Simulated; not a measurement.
**Lattice dynamics of SiC (Moissanite 3C, F-43m)**

Wanted: phonon frequencies of SiC (Moissanite 3C, F-43m) and what follows from them.

Main program and level: unnamed code; DFT LDA, scalar-relativistic, plane waves, PAW; PAW set soft_1.

The experiments to compare with:

“On melting of silicon carbide under pressure” (2012, arxiv:1210.3244) quotes from earlier work for SiC, 3C polytype (zincblende) (single crystals from silicon oxide and carbon black reaction at 2800 K, annealed in air): lattice constant a (a of cubic 3C-SiC starting crystals) 4.357 Å [Starting-material characterisation; no method, uncertainty or temperature given].

For SiC, cubic 3C zincblende (literature value), “Insight into the structural, elastic and electronic properties of a new orthorhombic 6O-SiC polytype” (2020, pmc:7200658) quotes earlier work: band gap (indirect gap) 2.4 eV [literature value; measurement temperature and method not stated].

For SiC, 3C (beta, cubic zinc blende) (literature average; scatter up to 0.2), “Infrared properties of SiC particles” (1999, arxiv:astro-ph/9903031) quotes earlier work: ε∞ (high-frequency dielectric constant) 6.49 [average of published experimental values; polytype label garbled in the row, 3C inferred …].

For SiC, zincblende 3C (polycrystalline, some 6H present) (un-implanted polycrystalline wafer, mainly 3C with some 6H), “The effects of helium, strontium, and silver triple ions implanted into SiC” (2023, pmc:10585298) gives, by Raman spectroscopy, 532 nm: Raman mode (TO, upper component of the split transverse peak) about 794.3 cm⁻¹ [polycrystalline mixed 3C/6H wafer; TO peak is split, unlike ideal 3C].

For SiC, 3C (zinc blende) (high-purity CVD 3C-SiC wafer, 292 K), “Optical properties of silicon carbide for astrophysical applications I. New laboratory infrared reflectance spectra and optical constants” (2008, arxiv:0803.1210) gives, by FTIR reflectance, classical dispersion analysis: infrared mode (TO at Gamma) about 797.5 cm⁻¹ [TO position from reflectance band and dispersion fit; imperfect surface polish].

This is a report of a sequence of runs, with most program output left out.

## Step 1: The starting structure

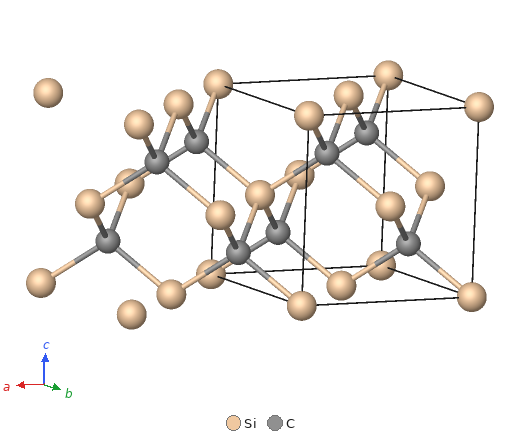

Start, viewed from a free direction; silicon light orange, carbon grey. 2×1×1 cells are drawn. This picture shows the conventional cell, with its axes. Bonds to atoms that aren't drawn are left out. Some periodic images of atoms are drawn too.

## Step 2: Bringing the structure to rest

Harmonic phonons are second derivatives at a point where the forces vanish, and they are wanted at zero stress, so atoms and cell are relaxed first.

The input, input.yaml:

```yaml
crystal:
  lattice:
    - [0.0, 2.179, 2.179]
    - [2.179, 0.0, 2.179]
    - [2.179, 2.179, 0.0]
  atoms:
    - { symbol: Si, position: [0.0, 0.0, 0.0] }
    - { symbol: C, position: [0.25, 0.25, 0.25] }
kpoints:
  mp_grid: { grid: [10, 10, 10] }
hamiltonian:
  xc: lda
  pseudopotentials: { kind: paw, paw: { folder: soft_1 }, xc_functional: pbe }
scf:
  occupations: { method: gaussian, width: 0.02 }
output:
  forces: true
  stress: true
  eigenvalues: true
  write_density: true
  write_potential: true
  elf: true
  volumetric_format: npy
relax:
  adjacent_minimum: "off"
  f_tol: 0.005
  max_steps: 80
  cell: { stress_tol: 0.05 }
```

Launch:

```sh
dft run input.yaml --threads 8 --pin off --max-ram 16384MiB --backend cpu --events-out ev --progress --plain --runs-dir out
```

It took 1.4 s on 8 threads of Intel Xeon at 2.60GHz (Ice Lake), shared host; peak memory 0.37 GiB.

Step by step:

```
step  energy less that of the first step (eV)  largest force component (eV/Å)  pressure (GPa)  volume (Å³)
   1                                   0.0000                          0.0000           -4.42        20.69
   2                                  -0.0047                          0.0000           -2.11        20.47
   3                                  -0.0062                          0.0000            0.06        20.28
   4                                  -0.0062                          0.0000            0.00        20.29
  5*                                  -0.0057                          0.0000           -0.04        20.29
```

Relaxation steps marked * repeat the geometry before them on a plane-wave basis chosen anew for their cell, so energy and pressure can jump there.

The run keeps the 24 symmetry operations that it works with, so distortions that break them were not tested.

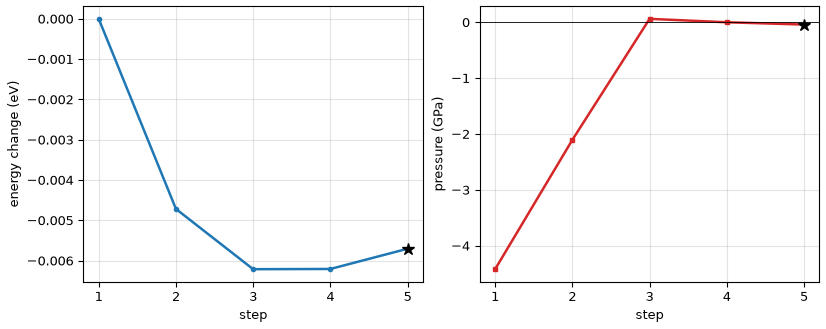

Energy and pressure along the relaxation. Stars mark steps on a basis chosen anew.

```
conventional cell, symmetrised  before  after  change
                         a (Å)   4.358  4.329  -0.7 %
                         b (Å)   4.358  4.329  -0.7 %
                         c (Å)   4.358  4.329  -0.7 %
              volume (Å³/atom)   10.35  10.14  -2.0 %
```

The relaxed structure:

```cif
data_structure
_symmetry_space_group_name_H-M 'P 1'
_symmetry_Int_Tables_number 1
_cell_length_a 3.0613
_cell_length_b 3.0613
_cell_length_c 3.0613
_cell_angle_alpha 60.000
_cell_angle_beta 60.000
_cell_angle_gamma 60.000
_cell_volume 20.29
loop_
_atom_site_label
_atom_site_type_symbol
_atom_site_fract_x
_atom_site_fract_y
_atom_site_fract_z
_atom_site_occupancy
Si1 Si 0.00000 0.00000 0.00000 1
C2 C 0.25000 0.25000 0.25000 1
```

Numbers from this step:

```yaml
pressure: -0.04065 GPa
gap_on_the_k_mesh: 1.301 eV
volume_per_atom: 10.14 Å³
direct_gap_on_mesh: 4.537 eV
```

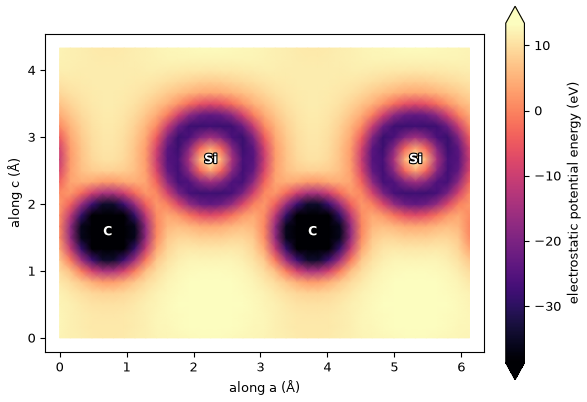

Electrostatic potential energy in the ac plane of a cell with a along [110], b along [-110] and c along [001] of the cube at fractional y = 0.000, with atoms of Si and C within 0.2 Å of it. With pseudopotentials it is smooth inside the atoms' cores, unlike the true potential. The map starts off the cell's origin, so that atoms lie inside it.

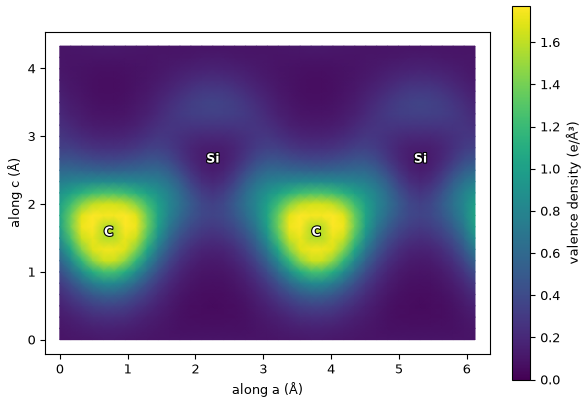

Valence density in the ac plane of a cell with a along [110], b along [-110] and c along [001] of the cube at fractional y = 0.000, with atoms of Si and C within 0.2 Å of it. It is the smooth field of the valence electrons, not physical close to the nuclei. The map starts off the cell's origin, so that atoms lie inside it.

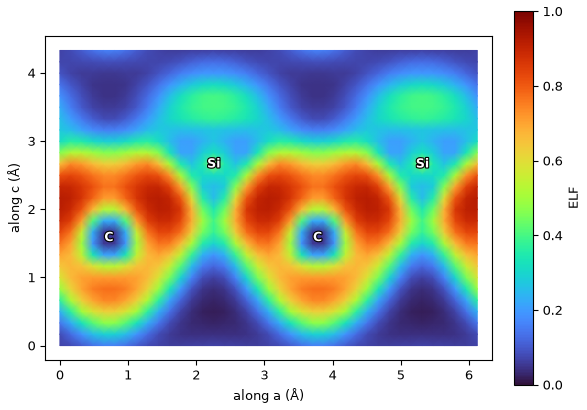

ELF in the ac plane of a cell with a along [110], b along [-110] and c along [001] of the cube at fractional y = 0.000, with atoms of Si and C within 0.2 Å of it. It is the smooth field of the valence electrons, not physical close to the nuclei. The map starts off the cell's origin, so that atoms lie inside it.

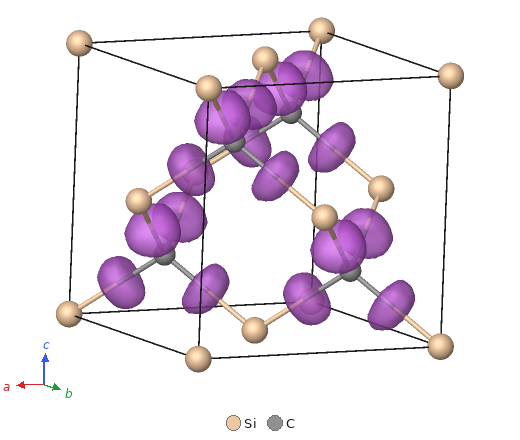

Surface of ELF = 0.84. Bonds to atoms that aren't drawn are left out.

In this step the volume went from 10.35 to 10.14 Å³/atom.

## Step 3: Relaxing to small forces for the phonons

Phonons need a cell at rest on their own settings, so the relaxation is repeated with tight tolerances on forces and stress on the k mesh and occupations of the first response run.

The input, input.yaml:

```yaml
crystal:
  lattice:
    - [0.0, 2.1646624483, 2.1646624483]
    - [2.1646624483, 0.0, 2.1646624483]
    - [2.1646624483, 2.1646624483, 0.0]
  atoms:
    - { symbol: Si, position: [0.0, 0.0, 0.0] }
    - { symbol: C, position: [0.25, 0.25, 0.25] }
kpoints:
  mp_grid: { grid: [12, 12, 12] }
hamiltonian:
  xc: lda
  pseudopotentials: { kind: paw, paw: { folder: soft_1 }, xc_functional: pbe }
scf:
  occupations: { method: fixed }
output:
  forces: true
  stress: true
  eigenvalues: true
relax:
  adjacent_minimum: "off"
  f_tol: 0.001
  max_steps: 60
  cell: { stress_tol: 0.01 }
```

Elapsed: 1.4 s, on 8 threads; peak memory 0.37 GiB.

Little changed from the start: no atom moved by 0.005 Å and no cell edge by 0.1 %.

Numbers from this step:

```
pressure : -4.53e-5 GPa
```

The forces vanish by symmetry and the pressure is 0.000 GPa, within the tolerances set. The cell now holds 10.14 Å³/atom.

## Step 4: Modes at Γ

The zone centre comes first: it holds the modes that light can see, as far as symmetry allows. The response to a homogeneous field gives the Born charges and the dielectric tensor.

input.yaml, the sections that differ from step 3:

```yaml
crystal:
  lattice:
    - [0.0, 2.164534131, 2.164534131]
    - [2.164534131, 0.0, 2.164534131]
    - [2.164534131, 2.164534131, 0.0]
  atoms:
    - { symbol: Si, position: [0.0, 0.0, 0.0] }
    - { symbol: C, position: [0.25, 0.25, 0.25] }
output:
  eigenvalues: true
phonons:
  method: dfpt
  dielectric: true
  rigid_motions: translations
# kpoints, hamiltonian, scf: as in step 3
# relax: removed
```

The job ended after 6 s (8 threads; peak memory 0.58 GiB; 34 s of CPU time).

This step gave:

```
sum-rule residual before enforcement                    : 1.44e-4 eV/Å²
miss of the charge sum rule                             : 6.70e-4 e
estimated error of the dielectric tensor                : 0.01880
estimated error of the Born charges                     : 0.009225 e
point group                                             : -43m
highest optical mode at the zone centre (no LO-TO term) : 797.8 cm⁻¹
lowest optical zone-centre mode                         : 797.8 cm⁻¹
mean high-frequency dielectric constant                 : 6.921
largest Born charge (third of the trace)                : 2.731 e
mean static dielectric constant                         : 10.30
top of the zone-centre spectrum with the field          : 973.3 cm⁻¹
```

Without the LO-TO term. Patterns of degenerate modes are one choice out of their space. The modes at Γ (shares of kinetic energy by element, %):

```
mode  frequency (cm⁻¹)  symmetry  Si %  C %
   1               0.0  acoustic    70   30
   2               0.0  acoustic    70   30
   3               0.0  acoustic    70   30
   4             797.8        T2    30   70
   5             797.8        T2    30   70
   6             797.8        T2    30   70
```

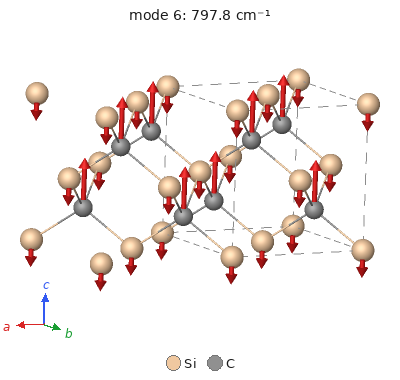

Displacement patterns of mode 6 at Γ; arrows are exaggerated. Bonds to atoms that aren't drawn are left out. 2×1×1 conventional cells are drawn. Some periodic images of atoms are drawn too.

Optical modes at the zone centre, without and with the macroscopic field of the longitudinal modes; each column is sorted by frequency, so a row need not hold one and the same mode. Modes with and without the field, by row:

```
rank among optical modes  no field (cm⁻¹)  q along (1, 0, 0) (cm⁻¹)
                       1            797.8                     797.8
                       2            797.8                     797.8
                       3            797.8                     973.3
```

Born charge (rows field, columns displacement) (e), principal values of the symmetric part by kind of site:

```
atom  atoms with these values    low  middle   high   mean
 Si1                        1   2.73    2.73   2.73   2.73
  C2                        1  -2.73   -2.73  -2.73  -2.73
```

In full for C2:

```
-2.73  0.00  0.00
 0.00 -2.73  0.00
 0.00  0.00 -2.73
```

High-frequency dielectric tensor:

```
6.92 0.00 0.00
0.00 6.92 0.00
0.00 0.00 6.92
```

Static dielectric tensor (ions relaxed, fixed cell):

```
10.30  0.00  0.00
 0.00 10.30  0.00
 0.00  0.00 10.30
```

Transverse modes. Infrared lines, with heights relative to the strongest:

```
position (cm⁻¹)  label  relative intensity
            798     T2                 100
```

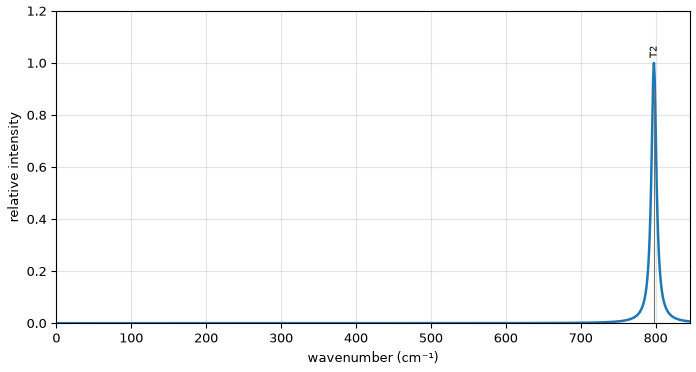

The infrared spectrum, broadened with Lorentzians of width 8 cm⁻¹; bars mark the lines.

Before it was imposed, the acoustic sum rule was missed by 1.4e-4 eV/Å² and the charge sum rule by 6.7e-4 e. Small misses are needed for a sound result but don't prove that mesh and cutoff are converged. The lowest optical mode is real, 798 cm⁻¹.

[end of part 1 of 2]

[Logs are printed without paths, hosts, clocks, repeated set-up lines and the standing remarks that a program may print on its own settings, such as how far it seeks lower states.]

[Hosts, paths, dates, database ids (printed as entryN), source tags and the programs' standing remarks are cut or masked in the printed files.]
